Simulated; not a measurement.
# ZrSe3: a trial structure relaxed, part 2 of 3

Aim: relax ZrSe3 from this start, structure reported for this formula (P2_1/m, No. 11), and see where it ends.

DFT PBE, scalar-relativistic, plane waves, PAW. Earlier steps stand in the parts before.

### Step 3. The relaxation

input.yaml reads:

```yaml
crystal:
  lattice:
    - [5.41, 0.0, 0.0]
    - [0.0, 3.77, 0.0]
    - [-1.23347, 0.0, 9.36915]
  atoms:
    - { symbol: Zr, position: [0.715, 0.25, 0.343] }
    - { symbol: Zr, position: [0.285, 0.75, 0.657] }
    - { symbol: Se, position: [0.888, 0.75, 0.169] }
    - { symbol: Se, position: [0.112, 0.25, 0.831] }
    - { symbol: Se, position: [0.455, 0.75, 0.175] }
    - { symbol: Se, position: [0.545, 0.25, 0.825] }
    - { symbol: Se, position: [0.764, 0.75, 0.553] }
    - { symbol: Se, position: [0.236, 0.25, 0.447] }
basis:
  ecutwfc: 420
kpoints:
  mp_grid: { grid: [8, 10, 4] }
hamiltonian:
  xc: pbe
scf:
  occupations: { method: gaussian, width: 0.02 }
output:
  forces: true
  stress: true
  eigenvalues: true
relax:
  adjacent_minimum: "off"
  f_tol: 0.01
  max_steps: 80
  cell: { stress_tol: 0.05 }
```

Launch:

```sh
$ dft run input.yaml --threads 1 --pin off --max-ram 2560MiB --backend cpu --events-out ev --progress --plain --runs-dir out
```

Output:

```text
Warning: RAYON_NUM_THREADS=1 ignored (pool sized by the plan → 1); use --threads N
Engine: dft, x86_64-unknown-linux-gnu
Pseudopotentials: kind: paw
Pseudopotential: Zr, paw, valence charge 12, recommended cutoff 420 eV (normal), Zr.paw
Pseudopotential: Se, paw, valence charge 16, recommended cutoff 420 eV (normal), Se.paw
Functional definition: PBE
  parameter kappa = 0.804
  parameter beta = 0.06672455060314922
  exchange = pbe_x(kappa = kappa, mu = beta*pi^2/3)
  correlation = pbe_c(beta = beta)
Crystal: 8 atoms, lattice volume = 191.090 Å³
Basis set: ecut = 420 eV, 3705 PW (Γ), exchange–correlation on 80×54×128 points (8 copies of the dense FFT grid, shifted against one another)
Bands: 72, of which v1, the nominal top of the filled ones, is band 60 counted from 1 (59 counted from 0)
Symmetry: 4 space group operations
Space group: P21/m (ITA 11), of the structure as read, at distance tolerance 5.8e-5 Å
k-points: 108 of 320
Non-local potential: Zr, projectors of the file, l = 0: 3, l = 1: 2, l = 2: 2, l = 3: 2
Non-local potential: Se, projectors of the file, l = 0: 2, l = 1: 2, l = 2: 3, l = 3: 1
PAW form: soft (Blöchl's): semilocal exchange-correlation on the pseudo side does not see the compensation charge
PAW one-centre angular grid: Zr, 590 points (default); XC on 64 Gauss nodes
PAW one-centre angular grid: Se, 590 points (default); XC on 64 Gauss nodes
Initial density: superposition of atomic densities (neutral atoms: chi_scale 0, normalization atom), corrected by the library's trained network
Initial wavefunctions: pseudopotential atomic-orbital guess
Functional: x = pbe(κ = 0.804, μ = 0.2195149727645171), c = pbe(β = 0.06672455060314922)
SCF iter   1: F=—  HF=-41190.612400 eV  |F-HF|=—  |Δ(HF+E_count)|=         —  Δρ=3.85e-3  dr2=6.68e-2  ethr=1.77e-3  ⟨swp⟩=6.1  Hψ=27927  notcnv=0  defer=37
preconditioner: auto → Resta (q_TF=auto, 2.525 Å⁻¹)  ε∞=5.3  [insulator: Δε(μ)=0.468 eV  Ē_g=8.547 eV  σ=0.020 eV  W_gap=1.00  n_scr=56 (ndim 8)  ℏωp=17.8 eV  f_vac=0.064  D(μ)=0.00/eV (n_scr^D=0)  ε∞_Penn≈5.3]
SCF iter   2: F=—  HF=-41190.609086 eV  |F-HF|=—  |Δ(HF+E_count)|=   3.31e-3  Δρ=2.00e-3  dr2=5.83e-3  ethr=5.56e-5  ⟨swp⟩=2.0  Hψ=9833  notcnv=0  defer=527
SCF iter   3: F=—  HF=-41190.611253 eV  |F-HF|=—  |Δ(HF+E_count)|=   2.17e-3  Δρ=8.55e-4  dr2=1.06e-3  ethr=4.86e-6  ⟨swp⟩=2.0  Hψ=9890  notcnv=0  defer=527
SCF iter   4: F=—  HF=-41190.611910 eV  |F-HF|=—  |Δ(HF+E_count)|=   6.57e-4  Δρ=1.72e-4  dr2=6.37e-5  ethr=8.85e-7  ⟨swp⟩=2.0  Hψ=9423  notcnv=0  defer=527
SCF iter   5: F=—  HF=-41190.611943 eV  |F-HF|=—  |Δ(HF+E_count)|=   3.29e-5  Δρ=5.13e-5  dr2=5.98e-6  ethr=5.31e-8  ⟨swp⟩=2.0  Hψ=13667  notcnv=0  defer=527
SCF iter   6: F=—  HF=-41190.611945 eV  |F-HF|=—  |Δ(HF+E_count)|=   1.82e-6  Δρ=2.20e-5  dr2=1.14e-6  ethr=4.98e-9  ⟨swp⟩=2.0  Hψ=13547  notcnv=0  defer=527
SCF iter   7: F=—  HF=-41190.611946 eV  |F-HF|=—  |Δ(HF+E_count)|=   8.53e-7  Δρ=6.35e-6  dr2=1.23e-7  ethr=9.49e-10  ⟨swp⟩=2.0  Hψ=11375  notcnv=0  defer=527
SCF iter   8: F=-41190.611946 eV  HF=-41190.611946 eV  |F-HF|=1.11e-8  |Δ(HF+E_count)|=   7.82e-8  Δρ=2.87e-6  dr2=2.71e-8  ethr=8.33e-11  ⟨swp⟩=8.4  Hψ=32563  notcnv=0
SCF 1 converged in 8 iterations: F = -41190.611946 eV  dr2 = 2.71e-8
relax step   1: F+E_penalty+E_count = -41190.61194557 eV  Δ(F+E_penalty+E_count) = +0.000e0 eV  max|allowed force component| = 3.391e-1 eV/Å  Δτ_max = 0.0000 Å  P = +2.616 GPa  Ω = 191.090 Å³  (8 SCF iters, dr2 threshold 1.00e-7 eV, accepted)
Crystal: 8 atoms, lattice volume = 208.053 Å³
Basis set: ecut = 420 eV, 4081 PW (Γ), exchange–correlation on 80×54×128 points (8 copies of the dense FFT grid, shifted against one another)
Initial density: handed on by an earlier stage of this run
Initial wavefunctions: those handed on with the density
iter 1 solved again at ethr=8.42e-4 eV; its pass at ethr=3.10e-3 eV (dr2=1.01e0 eV) is discarded
SCF iter   1: F=—  HF=-41190.817957 eV  |F-HF|=—  |Δ(HF+E_count)|=         —  Δρ=1.14e-2  dr2=1.01e0  ethr=8.42e-4  ⟨swp⟩=1.1  Hψ=34134  notcnv=0
preconditioner: auto → Resta (q_TF=auto, 2.489 Å⁻¹)  ε∞=5.2  [insulator: Δε(μ)=0.354 eV  Ē_g=8.377 eV  σ=0.020 eV  W_gap=1.00  n_scr=58 (ndim 8)  ℏωp=17.1 eV  f_vac=0.119  D(μ)=0.00/eV (n_scr^D=0)  ε∞_Penn≈5.2]
SCF iter   2: F=—  HF=-41190.653359 eV  |F-HF|=—  |Δ(HF+E_count)|=   1.65e-1  Δρ=4.90e-3  dr2=5.31e-2  ethr=8.42e-4  ⟨swp⟩=3.0  Hψ=11872  notcnv=0  defer=1
SCF iter   3: F=—  HF=-41190.641230 eV  |F-HF|=—  |Δ(HF+E_count)|=   1.21e-2  Δρ=2.32e-3  dr2=1.42e-2  ethr=4.43e-5  ⟨swp⟩=3.0  Hψ=16492  notcnv=0  defer=132
SCF iter   4: F=—  HF=-41190.640278 eV  |F-HF|=—  |Δ(HF+E_count)|=   9.52e-4  Δρ=7.75e-4  dr2=1.58e-3  ethr=1.19e-5  ⟨swp⟩=3.0  Hψ=14185  notcnv=0  defer=132
SCF iter   5: F=—  HF=-41190.640738 eV  |F-HF|=—  |Δ(HF+E_count)|=   4.60e-4  Δρ=3.11e-4  dr2=2.78e-4  ethr=1.31e-6  ⟨swp⟩=2.0  Hψ=14455  notcnv=0  defer=132
SCF iter   6: F=—  HF=-41190.640886 eV  |F-HF|=—  |Δ(HF+E_count)|=   1.49e-4  Δρ=7.10e-5  dr2=1.87e-5  ethr=2.32e-7  ⟨swp⟩=2.0  Hψ=10017  notcnv=0  defer=132
SCF iter   7: F=—  HF=-41190.640914 eV  |F-HF|=—  |Δ(HF+E_count)|=   2.73e-5  Δρ=3.22e-5  dr2=4.74e-6  ethr=1.56e-8  ⟨swp⟩=2.0  Hψ=13908  notcnv=0  defer=132
SCF iter   8: F=-41190.640915 eV  HF=-41190.640914 eV  |F-HF|=5.06e-7  |Δ(HF+E_count)|=   7.53e-7  Δρ=1.21e-5  dr2=4.91e-7  ethr=6.67e-10  ⟨swp⟩=4.5  Hψ=36087  notcnv=0
SCF 2 converged in 8 iterations: F = -41190.640915 eV  dr2 = 4.91e-7
relax step   2: F+E_penalty+E_count = -41190.64091486 eV  Δ(F+E_penalty+E_count) = -2.897e-2 eV  max|allowed force component| = 4.339e-1 eV/Å  Δτ_max = 0.0893 Å  P = -1.888 GPa  Ω = 208.053 Å³  energy of the carried Pulay correction = -1.561e-3 eV  (8 SCF iters, dr2 threshold 8.00e-7 eV, accepted)
Crystal: 8 atoms, lattice volume = 206.910 Å³
Basis set: ecut = 420 eV, 4035 PW (Γ), exchange–correlation on 80×54×128 points (8 copies of the dense FFT grid, shifted against one another)
iter 1 solved again at ethr=4.45e-5 eV; its pass at ethr=3.10e-3 eV (dr2=5.35e-2 eV) is discarded
SCF iter   1: F=—  HF=-41190.717325 eV  |F-HF|=—  |Δ(HF+E_count)|=         —  Δρ=4.64e-3  dr2=5.45e-2  ethr=4.45e-5  ⟨swp⟩=2.1  Hψ=36047  notcnv=0
preconditioner: auto → Resta (q_TF=auto, 2.491 Å⁻¹)  ε∞=5.2  [insulator: Δε(μ)=0.425 eV  Ē_g=8.353 eV  σ=0.020 eV  W_gap=1.00  n_scr=58 (ndim 8)  ℏωp=17.1 eV  f_vac=0.128  D(μ)=0.00/eV (n_scr^D=0)  ε∞_Penn≈5.2]
SCF iter   2: F=—  HF=-41190.704259 eV  |F-HF|=—  |Δ(HF+E_count)|=   1.31e-2  Δρ=2.19e-3  dr2=9.57e-3  ethr=4.45e-5  ⟨swp⟩=3.0  Hψ=11856  notcnv=0
SCF iter   3: F=—  HF=-41190.702339 eV  |F-HF|=—  |Δ(HF+E_count)|=   1.92e-3  Δρ=5.09e-4  dr2=7.77e-4  ethr=7.97e-6  ⟨swp⟩=3.0  Hψ=14576  notcnv=0
SCF iter   4: F=—  HF=-41190.702346 eV  |F-HF|=—  |Δ(HF+E_count)|=   7.36e-6  Δρ=2.40e-4  dr2=1.74e-4  ethr=6.47e-7  ⟨swp⟩=2.0  Hψ=12373  notcnv=0
SCF iter   5: F=—  HF=-41190.702352 eV  |F-HF|=—  |Δ(HF+E_count)|=   5.95e-6  Δρ=7.05e-5  dr2=1.93e-5  ethr=1.45e-7  ⟨swp⟩=2.0  Hψ=11880  notcnv=0
SCF iter   6: F=—  HF=-41190.702358 eV  |F-HF|=—  |Δ(HF+E_count)|=   5.43e-6  Δρ=3.01e-5  dr2=5.83e-6  ethr=1.60e-8  ⟨swp⟩=2.0  Hψ=14037  notcnv=0
SCF iter   7: F=-41190.702359 eV  HF=-41190.702358 eV  |F-HF|=2.54e-7  |Δ(HF+E_count)|=   7.29e-7  Δρ=1.34e-5  dr2=5.99e-7  ethr=6.67e-10  ⟨swp⟩=3.0  Hψ=33640  notcnv=0
SCF 3 converged in 7 iterations: F = -41190.702359 eV  dr2 = 5.99e-7
relax step   3: F+E_penalty+E_count = -41190.70235854 eV  Δ(F+E_penalty+E_count) = -6.144e-2 eV  max|allowed force component| = 4.784e-2 eV/Å  Δτ_max = 0.0658 Å  P = -0.067 GPa  Ω = 206.910 Å³  energy of the carried Pulay correction = -1.460e-3 eV  (7 SCF iters, dr2 threshold 8.00e-7 eV, accepted)
[... 12 lines left out ...]
relax step   4: F+E_penalty+E_count = -41190.70924100 eV  Δ(F+E_penalty+E_count) = -6.882e-3 eV  max|allowed force component| = 4.902e-2 eV/Å  Δτ_max = 0.0735 Å  P = +0.004 GPa  Ω = 210.326 Å³  energy of the carried Pulay correction = -1.760e-3 eV  (7 SCF iters, dr2 threshold 7.88e-7 eV, accepted)
[... 12 lines left out ...]
relax step   5: F+E_penalty+E_count = -41190.71007717 eV  Δ(F+E_penalty+E_count) = -8.362e-4 eV  max|allowed force component| = 9.411e-3 eV/Å  Δτ_max = 0.0182 Å  P = +0.010 GPa  Ω = 211.218 Å³  energy of the carried Pulay correction = -1.838e-3 eV  (7 SCF iters, dr2 threshold 1.50e-7 eV, accepted)
Basis set: ecut = 420 eV, 4155 PW (Γ), exchange–correlation on 80×54×144 points (8 copies of the dense FFT grid, shifted against one another)
Initial wavefunctions: pseudopotential atomic-orbital guess (no wavefunctions were taken with the density)
iter 1 solved again at ethr=6.84e-8 eV; its pass at ethr=3.10e-3 eV (dr2=8.20e-5 eV) is discarded
SCF iter   1: F=—  HF=-41190.669576 eV  |F-HF|=—  |Δ(HF+E_count)|=         —  Δρ=1.05e-3  dr2=6.68e-5  ethr=6.84e-8  ⟨swp⟩=3.3  Hψ=51118  notcnv=0
preconditioner: auto → Resta (q_TF=auto, 2.483 Å⁻¹)  ε∞=5.1  [insulator: Δε(μ)=0.448 eV  Ē_g=8.389 eV  σ=0.020 eV  W_gap=1.00  n_scr=60 (ndim 8)  ℏωp=16.9 eV  f_vac=0.147  D(μ)=0.00/eV (n_scr^D=0)  ε∞_Penn≈5.1]
SCF iter   2: F=—  HF=-41190.700082 eV  |F-HF|=—  |Δ(HF+E_count)|=   3.05e-2  Δρ=5.32e-4  dr2=1.59e-5  ethr=5.56e-8  ⟨swp⟩=2.5  Hψ=10739  notcnv=0
SCF iter   3: F=—  HF=-41190.711849 eV  |F-HF|=—  |Δ(HF+E_count)|=   1.18e-2  Δρ=1.23e-4  dr2=1.68e-6  ethr=1.32e-8  ⟨swp⟩=2.2  Hψ=10359  notcnv=0
SCF iter   4: F=—  HF=-41190.712414 eV  |F-HF|=—  |Δ(HF+E_count)|=   5.64e-4  Δρ=1.12e-5  dr2=1.70e-7  ethr=1.40e-9  ⟨swp⟩=2.0  Hψ=10152  notcnv=0
SCF iter   5: F=—  HF=-41190.712418 eV  |F-HF|=—  |Δ(HF+E_count)|=   4.41e-6  Δρ=2.92e-6  dr2=3.06e-8  ethr=1.42e-10  ⟨swp⟩=2.0  Hψ=14037  notcnv=0
SCF iter   6: F=—  HF=-41190.712418 eV  |F-HF|=—  |Δ(HF+E_count)|=   1.62e-7  Δρ=9.54e-7  dr2=6.66e-9  ethr=2.55e-11  ⟨swp⟩=2.0  Hψ=14037  notcnv=0
SCF iter   7: F=—  HF=-41190.712418 eV  |F-HF|=—  |Δ(HF+E_count)|=   2.64e-9  Δρ=3.14e-7  dr2=3.50e-10  ethr=5.55e-12  ⟨swp⟩=2.0  Hψ=11877  notcnv=0
SCF iter   8: F=-41190.712418 eV  HF=-41190.712418 eV  |F-HF|=2.91e-11  |Δ(HF+E_count)|=  5.53e-10  Δρ=1.35e-7  dr2=6.81e-11  ethr=1.00e-12  ⟨swp⟩=5.0  Hψ=30255  notcnv=0
SCF 6 converged in 8 iterations: F = -41190.712418 eV  dr2 = 6.81e-11
relax step   6: F+E_penalty+E_count = -41190.71241811 eV  Δ(F+E_penalty+E_count) = -2.341e-3 eV  max|allowed force component| = 9.394e-3 eV/Å  Δτ_max = 0.0000 Å  P = +0.014 GPa  Ω = 211.218 Å³  stress off target by 3.91e-2 GPa  SCF on the basis re-selected at this cell (its energy is not comparable with the rows above)  (8 SCF iters)
basis re-selected at this cell: Δ(F+E_penalty+E_count) = -2.341e-3 eV, ΔP = +0.004 GPa vs the last step (what re-selecting the basis moved, of the pressure what is left beyond the Pulay correction that the steps carried, after the strain that the cell walked since its last selection, with what the two solves' SCF thresholds leave and, on support functions, any second-order correction that the steps lacked; it is no measure of the basis error at this ecutwfc). The dense FFT grid was sized anew with the basis: this SCF ran on 40×27×72 points, the steps before it on 40×27×64, so part of this shift can come from that change (see relax.cell in the input reference). This SCF's stress stands 3.91e-2 GPa from its target on what of the cell is left free (relax.cell.stress_tol is 5.00e-2 GPa) and its largest allowed force component is 9.39e-3 eV/Å (relax.f_tol is 1.00e-2 eV/Å): within both
SCF converged after 8 iterations
Free energy (F): -41190.712418 eV
Harris-Foulkes:  -41190.712418 eV  (|F-HF|=2.91e-11)
Internal energy: -41190.712418 eV  (E = F + TS)
E sigma→0 (E₀):  -41190.712418 eV
Fermi energy:    8.299379 eV
--- Per-component energies (eV) ---
  E_band       = -2629.617371
  E_kinetic    = 1375.385855
  E_local      = -18745.391987  (includes V_loc(G=0)·N_el)
  E_nonlocal   = -3415.936339
  E_hartree    = 8987.864453
  E_xc         = -950.081038
  E_vxc        = -972.824720  (∫ρ·V_xc dr)
  E_paw        = -17375.220243  (= ΣΔE_a)
  E_vpaw       = 1153.424826  (= ΣTr[D̂ρ^β])
  E_aug_tail   = -0.003559  (compensation charges beyond the density's cutoff)
  E_ewald      = -11067.329560
  E_smearing   = -0.000000  (= −TS)
  E_closure    = -0.000000  (closes the sum)
  Σ components = -41190.712418   (vs F -41190.712418, Δ=0.00e0)
--- Forces (eV/Å), atoms counted from 1 ---
  atom   1  Zr     0.00330892     0.00000000    -0.00939425
  atom   2  Zr    -0.00330892     0.00000000     0.00939425
  atom   3  Se     0.00469046     0.00000000     0.00339359
  atom   4  Se    -0.00469046     0.00000000    -0.00339359
  atom   5  Se    -0.00399353     0.00000000     0.00089276
  atom   6  Se     0.00399353     0.00000000    -0.00089276
  atom   7  Se     0.00041587     0.00000000    -0.00191079
  atom   8  Se    -0.00041587     0.00000000     0.00191079
  max |Σ_I F_I| component: 8.67e-19 eV/Å
--- Stress (GPa, compression-positive) ---
        0.038966       0.000000      -0.001613
        0.000000      -0.021184       0.000000
       -0.001613       0.000000       0.024249
  P = ⅓ Tr σ = 0.0140 GPa (0.140 kbar)
--- Band table (eV; the first three rows and the last of 108) ---
  k-point 0: bands = ["-41.0765", "-41.0759", "-39.7163", "-39.7163", "-39.6354", "-39.6354", "-39.6212", "-39.6212", "-39.6149", "-39.6149", "-39.5956", "-39.5956", "-39.5859", "-39.5859", "-39.4121", "-39.4121", "-39.4093", "-39.4093", "-39.4083", "-39.4083", "-39.4056", "-39.4056", "-38.7438", "-38.7428", "-38.7407", "-38.7405", "-38.7303", "-38.7289", "-38.7289", "-38.7282", "-38.7226", "-38.7222", "-19.1756", "-19.1527", "-19.0807", "-19.0755", "-19.0194", "-19.0049", "-6.5228", "-6.3737", "-4.6448", "-3.6819", "-2.9579", "-2.9514", "2.3840", "2.6810", "3.4377", "3.8004", "4.2047", "5.1351", "5.1648", "5.7333", "6.2476", "7.0743", "7.2015", "7.2971", "7.4280", "7.5254", "7.9852", "8.0758", "8.8188", "9.1799", "10.7211", "10.8343", "11.1104", "11.1547", "11.5041", "11.5259", "11.5398", "12.2891", "12.3236", "12.7435"]
  k-point 1: bands = ["-41.0765", "-41.0759", "-39.7163", "-39.7163", "-39.6354", "-39.6354", "-39.6212", "-39.6212", "-39.6149", "-39.6149", "-39.5956", "-39.5956", "-39.5859", "-39.5859", "-39.4121", "-39.4121", "-39.4093", "-39.4093", "-39.4083", "-39.4083", "-39.4056", "-39.4056", "-38.7438", "-38.7428", "-38.7407", "-38.7405", "-38.7303", "-38.7289", "-38.7289", "-38.7282", "-38.7226", "-38.7222", "-19.1756", "-19.1527", "-19.0807", "-19.0755", "-19.0194", "-19.0049", "-6.5056", "-6.3936", "-4.6408", "-3.6819", "-2.9584", "-2.9509", "2.3968", "2.6759", "3.2830", "3.8008", "4.4435", "5.1303", "5.1672", "5.7501", "6.2560", "6.9768", "7.0857", "7.3390", "7.4297", "7.5235", "7.9800", "8.0641", "8.7299", "9.2828", "10.7191", "10.8268", "11.1139", "11.1611", "11.4825", "11.5360", "11.5386", "12.3809", "12.5020", "12.7216"]
  k-point 2: bands = ["-41.0765", "-41.0759", "-39.7163", "-39.7163", "-39.6354", "-39.6354", "-39.6212", "-39.6212", "-39.6149", "-39.6149", "-39.5956", "-39.5956", "-39.5859", "-39.5859", "-39.4121", "-39.4121", "-39.4093", "-39.4093", "-39.4083", "-39.4083", "-39.4056", "-39.4056", "-38.7438", "-38.7428", "-38.7407", "-38.7405", "-38.7303", "-38.7289", "-38.7289", "-38.7282", "-38.7226", "-38.7222", "-19.1756", "-19.1527", "-19.0807", "-19.0755", "-19.0194", "-19.0049", "-6.4779", "-6.4240", "-4.6368", "-3.6820", "-2.9589", "-2.9504", "2.4126", "2.6675", "3.1717", "3.8010", "4.6509", "5.1261", "5.1690", "5.7810", "6.2645", "6.7760", "7.0722", "7.3574", "7.4315", "7.5215", "7.9753", "8.0523", "8.6787", "9.3479", "10.7095", "10.8313", "11.1176", "11.1639", "11.4631", "11.5323", "11.5504", "12.4368", "12.7085", "12.7868"]
  k-point 107: bands = ["-41.0709", "-41.0709", "-39.7125", "-39.7125", "-39.6388", "-39.6388", "-39.6200", "-39.6200", "-39.6144", "-39.6144", "-39.5966", "-39.5966", "-39.5872", "-39.5872", "-39.4110", "-39.4110", "-39.4088", "-39.4088", "-39.4084", "-39.4084", "-39.4052", "-39.4052", "-38.7437", "-38.7437", "-38.7405", "-38.7405", "-38.7294", "-38.7294", "-38.7283", "-38.7283", "-38.7218", "-38.7218", "-19.2212", "-19.2212", "-19.1319", "-19.1319", "-18.9996", "-18.9996", "-5.8496", "-5.8496", "-3.8725", "-3.8725", "-3.5459", "-3.5459", "3.2247", "3.2247", "4.4442", "4.4442", "4.6570", "4.6570", "5.1231", "5.1231", "5.4798", "5.4798", "6.1760", "6.1760", "6.4358", "6.4358", "6.7219", "6.7219", "8.6984", "8.6984", "10.6075", "10.6075", "10.8790", "10.8790", "11.3837", "11.3837", "12.0634", "12.0634", "12.7346", "12.7346"]
--- Relaxed structure (5 steps of the walk, 5 accepted, 1 SCFs on fresh bases) ---
  F+E_penalty+E_count = -41190.71241811 eV   max|allowed force component| = 9.394e-3 eV/Å   (the final SCF, on the basis selected at the relaxed cell)
  cell:  # Å, volume = 211.2181 Å³
    - [5.4825581949906095, 7.2357708761241314e-34, 0.0001803976176856467]
    - [5.042302440478369e-34, 3.7806999563813104, 3.025381464287021e-33]
    - [-1.2497007180102269, 7.353660442174817e-33, 10.189991651669013]
  atoms:
    - { symbol: Zr, position: [0.7167004938318181, 0.25, 0.3545371167673232] }
    - { symbol: Zr, position: [0.2832995061681818, 0.75, 0.6454628832326769] }
    - { symbol: Se, position: [0.8966429352577457, 0.75, 0.19453771998682556] }
    - { symbol: Se, position: [0.10335706474225416, 0.25, 0.8054622800131744] }
    - { symbol: Se, position: [0.46371272943003083, 0.75, 0.19457568037284043] }
    - { symbol: Se, position: [0.5362872705699693, 0.25, 0.8054243196271595] }
    - { symbol: Se, position: [0.7615724493632834, 0.75, 0.5505639660253583] }
    - { symbol: Se, position: [0.23842755063671647, 0.25, 0.4494360339746418] }
```

It took 5 min on 1 thread of Intel Xeon 6975P-C (Granite Rapids), shared host; peak memory 1.3 GiB.

Relaxation path:

```csv
step,energy from step 1 (eV/cell),largest force component (eV/Å),pressure (GPa),volume (Å³)
1,0.0000,0.3391,2.62,191.09
2,-0.0290,0.4339,-1.89,208.05
3,-0.0904,0.0478,-0.07,206.91
4,-0.0973,0.0490,0.00,210.33
5,-0.0981,0.0094,0.01,211.22
6,-0.1005,0.0094,0.01,211.22
```

Step 1 is the start. Step 6 repeats the geometry before it on a plane-wave basis chosen anew for that cell, so its energy need not be comparable with the rows above.

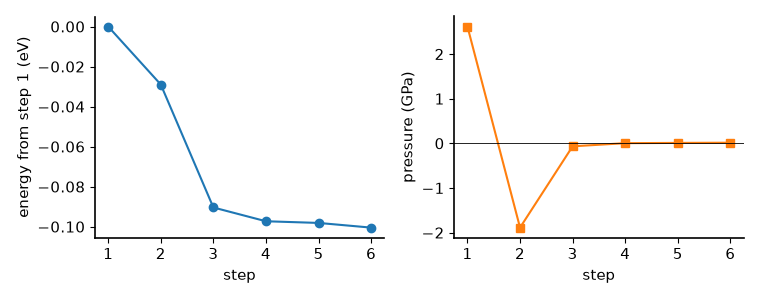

Energy and pressure along the relaxation.

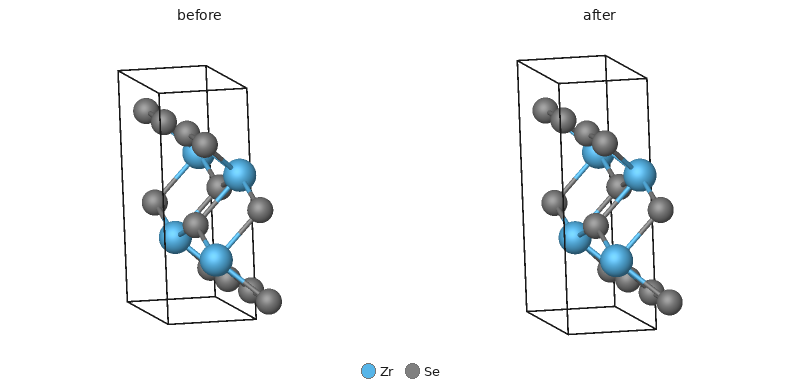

The structure before (left) and after (right) the relaxation, drawn at the same scale.

|  | before | after | change |
| --- | --- | --- | --- |
| a (Å) | 5.410 | 5.483 | +1.3 % |
| b (Å) | 3.770 | 3.781 | +0.3 % |
| c (Å) | 9.450 | 10.266 | +8.6 % |
| β (°) | 97.50 | 96.99 | -0.5 % |
| volume (Å³/atom) | 23.89 | 26.40 | +10.5 % |
| shortest distance (Å) | 2.351 | 2.374 | +1.0 % |
| space group (0.01 Å) | P2_1/m | P2_1/m | same |

The end holds layers, chains or molecules that no bond joins, and this functional has no dispersion term, so the space between them comes out too large.

Forces and stress were held to the start's 4 operations: a distortion of lower symmetry was not tested.

(Part 2 of 3 ends here.)
